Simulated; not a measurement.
# As3Ru: from a guess to a relaxed structure, part 2 of 3

The task: take a trial cell of As3Ru to zero force and stress.

DFT PBE, scalar-relativistic, plane waves, PAW. Earlier steps stand in the parts before.

**3. A loose first relaxation**

input.yaml reads:

```yaml
crystal:
  lattice:
    - [4.4121663, 0.0, 0.0]
    - [0.0, 4.4121663, 0.0]
    - [0.0, 0.0, 4.4121663]
  atoms:
    - { symbol: As, position: [0.5, 0.5, 0.0] }
    - { symbol: As, position: [0.5, 0.0, 0.5] }
    - { symbol: As, position: [0.0, 0.5, 0.5] }
    - { symbol: Ru, position: [0.0, 0.0, 0.0] }
basis:
  ecutwfc: 420
kpoints:
  mp_grid: { grid: [4, 4, 4] }
hamiltonian:
  xc: pbe
scf:
  occupations: { method: gaussian, width: 0.1 }
  lower_state_search: "off"
output:
  forces: true
  stress: true
  eigenvalues: true
relax:
  adjacent_minimum: "off"
  f_tol: 0.04
  max_steps: 70
  cell: { stress_tol: 0.4 }
```

The run is started by

```sh
dft run input.yaml --threads 1 --pin off --max-ram 2560MiB --backend cpu --events-out ev --progress --plain --runs-dir out
```

Log:

```text
Warning: RAYON_NUM_THREADS=1 ignored (pool sized by the plan → 1); use --threads N
Engine: dft, x86_64-unknown-linux-gnu
Pseudopotentials: kind: paw
Pseudopotential: As, paw, valence charge 15, recommended cutoff 420 eV (normal), As.paw
Pseudopotential: Ru, paw, valence charge 16, recommended cutoff 420 eV (normal), Ru.paw
Functional definition: PBE
  parameter kappa = 0.804
  parameter beta = 0.06672455060314922
  exchange = pbe_x(kappa = kappa, mu = beta*pi^2/3)
  correlation = pbe_c(beta = beta)
Crystal: 4 atoms, lattice volume = 85.893 Å³
Basis set: ecut = 420 eV, 1743 PW (Γ), exchange–correlation on 60×60×60 points (8 copies of the dense FFT grid, shifted against one another)
Bands: 37, of which v1, the nominal top of the filled ones, is band 31 counted from 1 (30 counted from 0)
Symmetry: 48 space group operations
Space group: Pm-3m (ITA 221), of the structure as read, at distance tolerance 4.4e-5 Å
k-points: 10 of 64
Non-local potential: As, projectors of the file, l = 0: 2, l = 1: 2, l = 2: 3, l = 3: 1
Non-local potential: Ru, projectors of the file, l = 0: 3, l = 1: 2, l = 2: 2, l = 3: 1
PAW form: soft (Blöchl's): semilocal exchange-correlation on the pseudo side does not see the compensation charge
PAW one-centre angular grid: As, 590 points (default); XC on 64 Gauss nodes
PAW one-centre angular grid: Ru, 590 points (default); XC on 64 Gauss nodes
Initial density: superposition of atomic densities (neutral atoms: chi_scale 0, normalization atom), corrected by the library's trained network
Initial wavefunctions: pseudopotential atomic-orbital guess
Functional: x = pbe(κ = 0.804, μ = 0.2195149727645171), c = pbe(β = 0.06672455060314922)
SCF iter   1: F=—  HF=-20444.181021 eV  |F-HF|=—  |Δ(HF+E_count)|=         —  Δρ=5.64e-3  dr2=2.87e-2  ethr=1.77e-3  ⟨swp⟩=5.3  Hψ=1229  notcnv=0
preconditioner: auto → Resta (q_TF=auto, 2.577 Å⁻¹)  ε∞=9.8  [insulator: Δε(μ)=0.462 eV  Ē_g=6.473 eV  σ=0.100 eV  W_gap=0.86  n_scr=26 (ndim 8)  ℏωp=19.2 eV  f_vac=0.000  D(μ)=3.11/eV (n_scr^D=26)  ε∞_Penn≈9.8]
SCF iter   2: F=—  HF=-20444.180459 eV  |F-HF|=—  |Δ(HF+E_count)|=   5.61e-4  Δρ=2.87e-3  dr2=6.13e-3  ethr=4.70e-5  ⟨swp⟩=1.0  Hψ=450  notcnv=0
SCF iter   3: F=—  HF=-20444.180459 eV  |F-HF|=—  |Δ(HF+E_count)|=   1.48e-7  Δρ=3.29e-4  dr2=8.73e-5  ethr=1.00e-5  ⟨swp⟩=1.9  Hψ=379  notcnv=0
SCF iter   4: F=—  HF=-20444.180571 eV  |F-HF|=—  |Δ(HF+E_count)|=   1.12e-4  Δρ=7.35e-5  dr2=5.13e-6  ethr=1.43e-7  ⟨swp⟩=2.0  Hψ=626  notcnv=0
SCF iter   5: F=—  HF=-20444.180573 eV  |F-HF|=—  |Δ(HF+E_count)|=   1.53e-6  Δρ=2.68e-5  dr2=8.78e-7  ethr=8.41e-9  ⟨swp⟩=2.0  Hψ=597  notcnv=0
SCF iter   6: F=-20444.180572 eV  HF=-20444.180572 eV  |F-HF|=5.28e-9  |Δ(HF+E_count)|=   1.04e-6  Δρ=9.49e-6  dr2=5.98e-8  ethr=1.64e-10  ⟨swp⟩=5.4  Hψ=1643  notcnv=0
SCF 1 converged in 6 iterations: F = -20444.180572 eV  dr2 = 5.98e-8
relax step   1: F+E_penalty+E_count = -20444.18057165 eV  Δ(F+E_penalty+E_count) = +0.000e0 eV  max|allowed force component| = 7.100e-29 eV/Å  Δτ_max = 0.0000 Å  P = -16.498 GPa  Ω = 85.893 Å³  (6 SCF iters, dr2 threshold 1.00e-7 eV, accepted)
Crystal: 4 atoms, lattice volume = 74.126 Å³
Basis set: ecut = 420 eV, 1419 PW (Γ), exchange–correlation on 60×60×60 points (8 copies of the dense FFT grid, shifted against one another)
Initial density: handed on by an earlier stage of this run
Initial wavefunctions: those handed on with the density
iter 1 solved again at ethr=4.66e-5 eV; its pass at ethr=3.10e-3 eV (dr2=2.84e-2 eV) is discarded
SCF iter   1: F=—  HF=-20445.157886 eV  |F-HF|=—  |Δ(HF+E_count)|=         —  Δρ=5.33e-3  dr2=2.84e-2  ethr=4.66e-5  ⟨swp⟩=1.0  Hψ=1753  notcnv=0
preconditioner: auto → Resta (q_TF=auto, 2.641 Å⁻¹)  ε∞=9.1  [insulator: Δε(μ)=0.186 eV  Ē_g=7.256 eV  σ=0.100 eV  W_gap=0.54  n_scr=26 (ndim 8)  ℏωp=20.7 eV  f_vac=0.000  D(μ)=2.05/eV (n_scr^D=18)  ε∞_Penn≈9.1]
SCF iter   2: F=—  HF=-20445.154973 eV  |F-HF|=—  |Δ(HF+E_count)|=   2.91e-3  Δρ=2.43e-3  dr2=5.37e-3  ethr=4.65e-5  ⟨swp⟩=1.2  Hψ=375  notcnv=0
SCF iter   3: F=—  HF=-20445.154530 eV  |F-HF|=—  |Δ(HF+E_count)|=   4.43e-4  Δρ=5.00e-4  dr2=2.13e-4  ethr=8.81e-6  ⟨swp⟩=2.0  Hψ=418  notcnv=0
SCF iter   4: F=—  HF=-20445.154589 eV  |F-HF|=—  |Δ(HF+E_count)|=   5.88e-5  Δρ=1.77e-4  dr2=3.48e-5  ethr=3.50e-7  ⟨swp⟩=2.0  Hψ=602  notcnv=0
SCF iter   5: F=—  HF=-20445.154577 eV  |F-HF|=—  |Δ(HF+E_count)|=   1.23e-5  Δρ=6.24e-5  dr2=2.35e-6  ethr=5.71e-8  ⟨swp⟩=2.0  Hψ=617  notcnv=0
SCF iter   6: F=—  HF=-20445.154577 eV  |F-HF|=—  |Δ(HF+E_count)|=   1.56e-7  Δρ=2.18e-5  dr2=4.72e-7  ethr=6.56e-10  ⟨swp⟩=5.0  Hψ=1564  notcnv=0
SCF iter   7: F=-20445.154577 eV  HF=-20445.154577 eV  |F-HF|=1.71e-9  |Δ(HF+E_count)|=   2.24e-8  Δρ=3.34e-6  dr2=8.37e-9  ethr=6.56e-10  ⟨swp⟩=3.3  Hψ=1033  notcnv=0
SCF 2 converged in 7 iterations: F = -20445.154577 eV  dr2 = 8.37e-9
relax step   2: F+E_penalty+E_count = -20445.15457696 eV  Δ(F+E_penalty+E_count) = -9.740e-1 eV  max|allowed force component| = 5.423e-31 eV/Å  Δτ_max = 0.0000 Å  P = -8.604 GPa  Ω = 74.126 Å³  energy of the carried Pulay correction = +1.901e-3 eV  (7 SCF iters, dr2 threshold 4.00e-7 eV, accepted)
Crystal: 4 atoms, lattice volume = 64.536 Å³
Basis set: ecut = 420 eV, 1237 PW (Γ), exchange–correlation on 60×60×60 points (8 copies of the dense FFT grid, shifted against one another)
iter 1 solved again at ethr=3.61e-5 eV; its pass at ethr=3.10e-3 eV (dr2=2.20e-2 eV) is discarded
SCF iter   1: F=—  HF=-20445.261514 eV  |F-HF|=—  |Δ(HF+E_count)|=         —  Δρ=5.29e-3  dr2=2.22e-2  ethr=3.61e-5  ⟨swp⟩=1.0  Hψ=1700  notcnv=0
preconditioner: auto → Kerker (q_TF=auto, 2.703 Å⁻¹)  [metal: Δε(μ)=0.042 eV  Ē_g=8.105 eV  σ=0.100 eV  W_gap=0.23  n_scr=18 (ndim 8)  ℏωp=22.2 eV  f_vac=0.000  D(μ)=2.23/eV (n_scr^D=18)]
SCF iter   2: F=—  HF=-20445.259185 eV  |F-HF|=—  |Δ(HF+E_count)|=   2.33e-3  Δρ=2.63e-3  dr2=5.09e-3  ethr=3.61e-5  ⟨swp⟩=1.3  Hψ=377  notcnv=0
SCF iter   3: F=—  HF=-20445.258714 eV  |F-HF|=—  |Δ(HF+E_count)|=   4.71e-4  Δρ=6.36e-4  dr2=3.71e-4  ethr=8.34e-6  ⟨swp⟩=2.0  Hψ=420  notcnv=0
SCF iter   4: F=—  HF=-20445.258607 eV  |F-HF|=—  |Δ(HF+E_count)|=   1.07e-4  Δρ=3.12e-4  dr2=1.30e-4  ethr=6.08e-7  ⟨swp⟩=2.0  Hψ=582  notcnv=0
SCF iter   5: F=—  HF=-20445.258575 eV  |F-HF|=—  |Δ(HF+E_count)|=   3.17e-5  Δρ=8.20e-5  dr2=9.71e-6  ethr=2.14e-7  ⟨swp⟩=2.1  Hψ=478  notcnv=0
SCF iter   6: F=—  HF=-20445.258573 eV  |F-HF|=—  |Δ(HF+E_count)|=   2.22e-6  Δρ=2.04e-5  dr2=4.42e-7  ethr=1.59e-8  ⟨swp⟩=2.0  Hψ=455  notcnv=0
SCF iter   7: F=-20445.258573 eV  HF=-20445.258573 eV  |F-HF|=1.85e-9  |Δ(HF+E_count)|=   1.55e-8  Δρ=3.44e-6  dr2=8.37e-9  ethr=6.56e-10  ⟨swp⟩=4.4  Hψ=1157  notcnv=0
SCF 3 converged in 7 iterations: F = -20445.258573 eV  dr2 = 8.37e-9
relax step   3: F+E_penalty+E_count = -20445.25857315 eV  Δ(F+E_penalty+E_count) = -1.040e-1 eV  max|allowed force component| = 3.004e-31 eV/Å  Δτ_max = 0.0000 Å  P = +7.222 GPa  Ω = 64.536 Å³  energy of the carried Pulay correction = +3.671e-3 eV  (7 SCF iters, dr2 threshold 4.00e-7 eV, accepted)
Crystal: 4 atoms, lattice volume = 68.269 Å³
Basis set: ecut = 420 eV, 1357 PW (Γ), exchange–correlation on 60×60×60 points (8 copies of the dense FFT grid, shifted against one another)
iter 1 solved again at ethr=8.32e-6 eV; its pass at ethr=3.10e-3 eV (dr2=5.08e-3 eV) is discarded
SCF iter   1: F=—  HF=-20445.333254 eV  |F-HF|=—  |Δ(HF+E_count)|=         —  Δρ=2.42e-3  dr2=5.29e-3  ethr=8.32e-6  ⟨swp⟩=2.0  Hψ=1667  notcnv=0
preconditioner: auto → Kerker (q_TF=auto, 2.678 Å⁻¹)  [metal: Δε(μ)=0.119 eV  Ē_g=7.745 eV  σ=0.100 eV  W_gap=0.47  n_scr=26 (ndim 8)  ℏωp=21.6 eV  f_vac=0.000  D(μ)=2.12/eV (n_scr^D=18)]
SCF iter   2: F=—  HF=-20445.332731 eV  |F-HF|=—  |Δ(HF+E_count)|=   5.23e-4  Δρ=1.22e-3  dr2=1.23e-3  ethr=8.32e-6  ⟨swp⟩=1.1  Hψ=372  notcnv=0
SCF iter   3: F=—  HF=-20445.332631 eV  |F-HF|=—  |Δ(HF+E_count)|=   1.00e-4  Δρ=2.91e-4  dr2=7.84e-5  ethr=2.01e-6  ⟨swp⟩=2.0  Hψ=416  notcnv=0
SCF iter   4: F=—  HF=-20445.332624 eV  |F-HF|=—  |Δ(HF+E_count)|=   6.78e-6  Δρ=1.39e-4  dr2=2.68e-5  ethr=1.28e-7  ⟨swp⟩=2.0  Hψ=594  notcnv=0
SCF iter   5: F=—  HF=-20445.332618 eV  |F-HF|=—  |Δ(HF+E_count)|=   5.93e-6  Δρ=4.03e-5  dr2=2.44e-6  ethr=4.39e-8  ⟨swp⟩=2.5  Hψ=583  notcnv=0
SCF iter   6: F=-20445.332617 eV  HF=-20445.332617 eV  |F-HF|=5.50e-8  |Δ(HF+E_count)|=   4.96e-7  Δρ=1.00e-5  dr2=1.08e-7  ethr=6.56e-10  ⟨swp⟩=5.0  Hψ=1383  notcnv=0
SCF 4 converged in 6 iterations: F = -20445.332617 eV  dr2 = 1.08e-7
relax step   4: F+E_penalty+E_count = -20445.33261730 eV  Δ(F+E_penalty+E_count) = -7.404e-2 eV  max|allowed force component| = 4.298e-30 eV/Å  Δτ_max = 0.0000 Å  P = -0.422 GPa  Ω = 68.269 Å³  energy of the carried Pulay correction = +2.956e-3 eV  (6 SCF iters, dr2 threshold 4.00e-7 eV, accepted)
Crystal: 4 atoms, lattice volume = 68.034 Å³
iter 1 solved again at ethr=3.16e-8 eV; its pass at ethr=3.10e-3 eV (dr2=1.93e-5 eV) is discarded
SCF iter   1: F=—  HF=-20445.332970 eV  |F-HF|=—  |Δ(HF+E_count)|=         —  Δρ=1.41e-4  dr2=1.75e-5  ethr=3.16e-8  ⟨swp⟩=2.0  Hψ=1577  notcnv=0
preconditioner: auto → Kerker (q_TF=auto, 2.679 Å⁻¹)  [metal: Δε(μ)=0.087 eV  Ē_g=7.767 eV  σ=0.100 eV  W_gap=0.40  n_scr=26 (ndim 8)  ℏωp=21.6 eV  f_vac=0.000  D(μ)=2.12/eV (n_scr^D=18)]
SCF iter   2: F=—  HF=-20445.332976 eV  |F-HF|=—  |Δ(HF+E_count)|=   5.47e-6  Δρ=7.22e-5  dr2=4.16e-6  ethr=2.88e-8  ⟨swp⟩=1.1  Hψ=372  notcnv=0
iter 3 did not close the SCF: its close was put off for the readings that it lacked (scf_convergence_deferred on its scf_iter line)
SCF iter   3: F=-20445.332975 eV  HF=-20445.332976 eV  |F-HF|=1.45e-7  |Δ(HF+E_count)|=   2.62e-7  Δρ=1.63e-5  dr2=2.15e-7  ethr=6.82e-9  ⟨swp⟩=2.1  Hψ=446  notcnv=0
iter 4 did not close the SCF: its close was put off for the readings that it lacked (scf_convergence_deferred on its scf_iter line)
SCF iter   4: F=-20445.332975 eV  HF=-20445.332976 eV  |F-HF|=4.13e-8  |Δ(HF+E_count)|=   4.41e-8  Δρ=7.99e-6  dr2=7.27e-8  ethr=3.53e-10  ⟨swp⟩=2.0  Hψ=596  notcnv=0
iter 5 did not close the SCF: its close was put off for the readings that it lacked (scf_convergence_deferred on its scf_iter line)
SCF iter   5: F=-20445.332976 eV  HF=-20445.332976 eV  |F-HF|=3.49e-9  |Δ(HF+E_count)|=   1.30e-8  Δρ=2.24e-6  dr2=6.94e-9  ethr=1.19e-10  ⟨swp⟩=2.3  Hψ=521  notcnv=0
SCF iter   6: F=-20445.332976 eV  HF=-20445.332976 eV  |F-HF|=5.46e-10  |Δ(HF+E_count)|=   1.65e-9  Δρ=7.79e-7  dr2=7.15e-10  ethr=1.14e-11  ⟨swp⟩=1.1  Hψ=897  notcnv=0
SCF 5 converged in 6 iterations: F = -20445.332976 eV  dr2 = 7.15e-10
relax step   5: F+E_penalty+E_count = -20445.33297551 eV  Δ(F+E_penalty+E_count) = -3.582e-4 eV  max|allowed force component| = 1.013e-30 eV/Å  Δτ_max = 0.0000 Å  P = -0.006 GPa  Ω = 68.034 Å³  energy of the carried Pulay correction = +3.000e-3 eV  (6 SCF iters, dr2 threshold 4.00e-7 eV, accepted)
Initial wavefunctions: pseudopotential atomic-orbital guess (no wavefunctions were taken with the density)
iter 1 solved again at ethr=3.64e-8 eV; its pass at ethr=3.10e-3 eV (dr2=2.22e-5 eV) is discarded
SCF iter   1: F=—  HF=-20445.329715 eV  |F-HF|=—  |Δ(HF+E_count)|=         —  Δρ=3.43e-4  dr2=1.21e-5  ethr=3.64e-8  ⟨swp⟩=3.0  Hψ=2332  notcnv=0
preconditioner: auto → Kerker (q_TF=auto, 2.679 Å⁻¹)  [metal: Δε(μ)=0.089 eV  Ē_g=7.767 eV  σ=0.100 eV  W_gap=0.40  n_scr=26 (ndim 8)  ℏωp=21.6 eV  f_vac=0.000  D(μ)=2.12/eV (n_scr^D=18)]
SCF iter   2: F=—  HF=-20445.329718 eV  |F-HF|=—  |Δ(HF+E_count)|=   3.16e-6  Δρ=1.85e-4  dr2=3.94e-6  ethr=1.98e-8  ⟨swp⟩=2.0  Hψ=671  notcnv=0
SCF iter   3: F=—  HF=-20445.329723 eV  |F-HF|=—  |Δ(HF+E_count)|=   4.46e-6  Δρ=5.74e-5  dr2=5.33e-7  ethr=6.46e-9  ⟨swp⟩=2.0  Hψ=675  notcnv=0
SCF iter   4: F=—  HF=-20445.329723 eV  |F-HF|=—  |Δ(HF+E_count)|=   1.12e-7  Δρ=7.90e-6  dr2=2.99e-8  ethr=8.73e-10  ⟨swp⟩=2.0  Hψ=676  notcnv=0
iter 5 did not close the SCF: its close was put off for the readings that it lacked (scf_convergence_deferred on its scf_iter line)
SCF iter   5: F=-20445.329723 eV  HF=-20445.329723 eV  |F-HF|=9.53e-10  |Δ(HF+E_count)|=   1.03e-8  Δρ=1.88e-6  dr2=1.71e-9  ethr=4.90e-11  ⟨swp⟩=3.0  Hψ=643  notcnv=0
SCF iter   6: F=-20445.329723 eV  HF=-20445.329723 eV  |F-HF|=4.00e-11  |Δ(HF+E_count)|=  4.62e-10  Δρ=2.31e-7  dr2=6.52e-11  ethr=2.81e-12  ⟨swp⟩=2.1  Hψ=1327  notcnv=0
SCF 6 converged in 6 iterations: F = -20445.329723 eV  dr2 = 6.52e-11
relax step   6: F+E_penalty+E_count = -20445.32972278 eV  Δ(F+E_penalty+E_count) = +3.253e-3 eV  max|allowed force component| = 2.695e-30 eV/Å  Δτ_max = 0.0000 Å  P = -0.005 GPa  Ω = 68.034 Å³  stress off target by 4.99e-3 GPa  SCF on the basis re-selected at this cell (its energy is not comparable with the rows above)  (6 SCF iters)
basis re-selected at this cell: Δ(F+E_penalty+E_count) = +3.253e-3 eV, ΔP = +0.001 GPa vs the last step (what re-selecting the basis moved, of the pressure what is left beyond the Pulay correction that the steps carried, after the strain that the cell walked since its last selection, with what the two solves' SCF thresholds leave and, on support functions, any second-order correction that the steps lacked; it is no measure of the basis error at this ecutwfc). This SCF's stress stands 4.99e-3 GPa from its target on what of the cell is left free (relax.cell.stress_tol is 4.00e-1 GPa) and its largest allowed force component is 2.70e-30 eV/Å (relax.f_tol is 4.00e-2 eV/Å): within both
SCF converged after 6 iterations
Free energy (F): -20445.329723 eV
Harris-Foulkes:  -20445.329723 eV  (|F-HF|=4.00e-11)
Internal energy: -20445.319128 eV  (E = F + TS)
E sigma→0 (E₀):  -20445.324426 eV
Entropy (-TS):   -0.010594 eV (-2.649 meV/atom)
Fermi energy:    15.097479 eV
--- Per-component energies (eV) ---
  E_band       = -661.163335
  E_kinetic    = 824.494682
  E_local      = -5551.667878  (includes V_loc(G=0)·N_el)
  E_nonlocal   = -1665.317674
  E_hartree    = 2866.022831
  E_xc         = -428.868673
  E_vxc        = -477.587878  (∫ρ·V_xc dr)
  E_paw        = -8964.898494  (= ΣΔE_a)
  E_vpaw       = 476.869641  (= ΣTr[D̂ρ^β])
  E_aug_tail   = -0.000131  (compensation charges beyond the density's cutoff)
  E_ewald      = -7525.083791
  E_smearing   = -0.010594  (= −TS)
  E_closure    = 0.000000  (closes the sum)
  Σ components = -20445.329723   (vs F -20445.329723, Δ=0.00e0)
--- Forces (eV/Å), atoms counted from 1 ---
  atom   1  As     0.00000000    -0.00000000     0.00000000
  atom   2  As     0.00000000     0.00000000    -0.00000000
  atom   3  As     0.00000000    -0.00000000    -0.00000000
  atom   4  Ru     0.00000000     0.00000000    -0.00000000
  max |Σ_I F_I| component: 3.16e-30 eV/Å
--- Stress (GPa, compression-positive) ---
       -0.004991      -0.000000       0.000000
       -0.000000      -0.004991      -0.000000
        0.000000      -0.000000      -0.004991
  P = ⅓ Tr σ = -0.0050 GPa (-0.050 kbar)
--- Band table (eV; the first three rows and the last of 10) ---
  k-point 0: bands = ["-56.6006", "-26.6452", "-26.6452", "-26.6452", "-20.9191", "-20.9191", "-20.9191", "-20.9179", "-20.8731", "-20.8731", "-20.8651", "-20.8651", "-20.8480", "-20.8480", "-20.8480", "-20.8416", "-20.8416", "-20.8416", "-20.8232", "0.2469", "6.4874", "6.4874", "10.1825", "10.1825", "10.1825", "13.8860", "13.8860", "13.8860", "14.4095", "14.4095", "15.8474", "16.1155", "16.1155", "16.1155", "19.0749", "19.0749", "19.0749"]
  k-point 1: bands = ["-56.6006", "-26.6484", "-26.6452", "-26.6452", "-20.9184", "-20.9116", "-20.9080", "-20.9080", "-20.8781", "-20.8728", "-20.8647", "-20.8598", "-20.8533", "-20.8533", "-20.8487", "-20.8473", "-20.8473", "-20.8416", "-20.8282", "0.7487", "4.8294", "6.7638", "10.3412", "10.3412", "11.4992", "12.5881", "13.4793", "13.4793", "13.9404", "14.6450", "16.3752", "16.3752", "16.9365", "17.5757", "17.7702", "18.4532", "18.4532"]
  k-point 2: bands = ["-56.6005", "-26.6516", "-26.6453", "-26.6453", "-20.9176", "-20.9019", "-20.8867", "-20.8815", "-20.8815", "-20.8801", "-20.8801", "-20.8725", "-20.8643", "-20.8512", "-20.8495", "-20.8469", "-20.8469", "-20.8416", "-20.8365", "1.7547", "3.0699", "7.1171", "10.4923", "10.4923", "11.4245", "13.3369", "13.4214", "13.4214", "13.9967", "14.4687", "14.8434", "15.4840", "15.4840", "18.2340", "19.4510", "19.4510", "21.4247"]
  k-point 9: bands = ["-56.6002", "-26.6497", "-26.6497", "-26.6497", "-20.9030", "-20.9030", "-20.9030", "-20.8884", "-20.8884", "-20.8884", "-20.8728", "-20.8728", "-20.8728", "-20.8668", "-20.8411", "-20.8411", "-20.8326", "-20.8326", "-20.8326", "4.2681", "4.2681", "4.2681", "7.7994", "9.5744", "9.5744", "9.5744", "14.6058", "14.6058", "15.0952", "15.0952", "15.0952", "15.1843", "20.1331", "20.1331", "20.1959", "20.1959", "20.1959"]
--- Relaxed structure (5 steps of the walk, 5 accepted, 1 SCFs on fresh bases) ---
  F+E_penalty+E_count = -20445.32972278 eV   max|allowed force component| = 2.695e-30 eV/Å   (the final SCF, on the basis selected at the relaxed cell)
  cell:  # Å, volume = 68.0340 Å³
    - [4.0823344314222805, -2.836734313920366e-33, -1.2679038800549302e-33]
    - [-2.836734313920366e-33, 4.082334431422281, 0.0]
    - [-1.2679038800549302e-33, 0.0, 4.082334431422281]
  atoms:
    - { symbol: As, position: [0.5, 0.49999999999999983, 8.730087732128477e-35] }
    - { symbol: As, position: [0.5, -4.801548252671204e-34, 0.49999999999999983] }
    - { symbol: As, position: [6.693067261295698e-34, 0.49999999999999983, 0.49999999999999983] }
    - { symbol: Ru, position: [-1.542315499342362e-33, 5.674557025883644e-34, -2.9100292440480086e-35] }
```

Run time: 7.3 s. Hardware: 1 thread of Intel Xeon Platinum 8488C (Sapphire Rapids), shared host; peak memory 0.43 GiB.

The steps of the relaxation:

| step | E - E(step 1) (eV/cell) | largest force component (eV/Å) | pressure (GPa) | volume (Å³) |
| --- | --- | --- | --- | --- |
| 1 | 0.0000 | 0.0000 | -16.50 | 85.89 |
| 2 | -0.9740 | 0.0000 | -8.60 | 74.13 |
| 3 | -1.0780 | 0.0000 | 7.22 | 64.54 |
| 4 | -1.1520 | 0.0000 | -0.42 | 68.27 |
| 5 | -1.1524 | 0.0000 | -0.01 | 68.03 |
| 6 | -1.1492 | 0.0000 | 0.00 | 68.03 |

Step 1 is the start. Step 6 repeats the geometry before it on a plane-wave basis chosen anew for that cell, so its energy need not be comparable with the rows above.

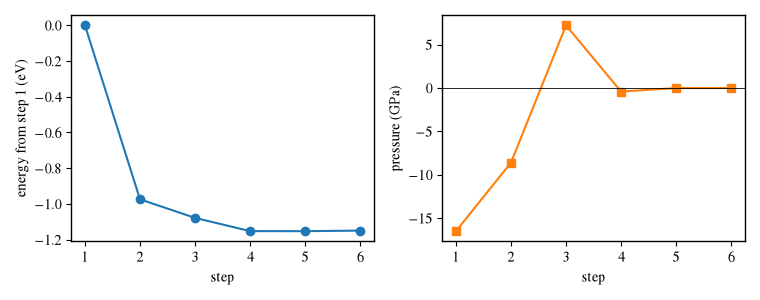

Energy and pressure along the relaxation.

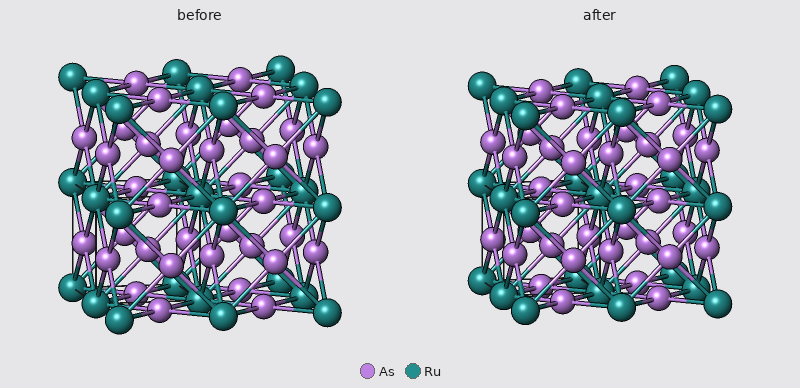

Before and after, at one scale.

|  | before | after | change |
| --- | --- | --- | --- |
| a (Å) | 4.412 | 4.082 | -7.5 % |
| b (Å) | 4.412 | 4.082 | -7.5 % |
| c (Å) | 4.412 | 4.082 | -7.5 % |
| volume (Å³/atom) | 21.47 | 17.01 | -20.8 % |
| shortest distance (Å) | 3.120 | 2.887 | -7.5 % |
| space group (0.01 Å) | Pm-3m | Pm-3m | same |

The run keeps the 48 symmetry operations of the start, so it could not have lowered the symmetry.

(Part 2 of 3 ends here.)
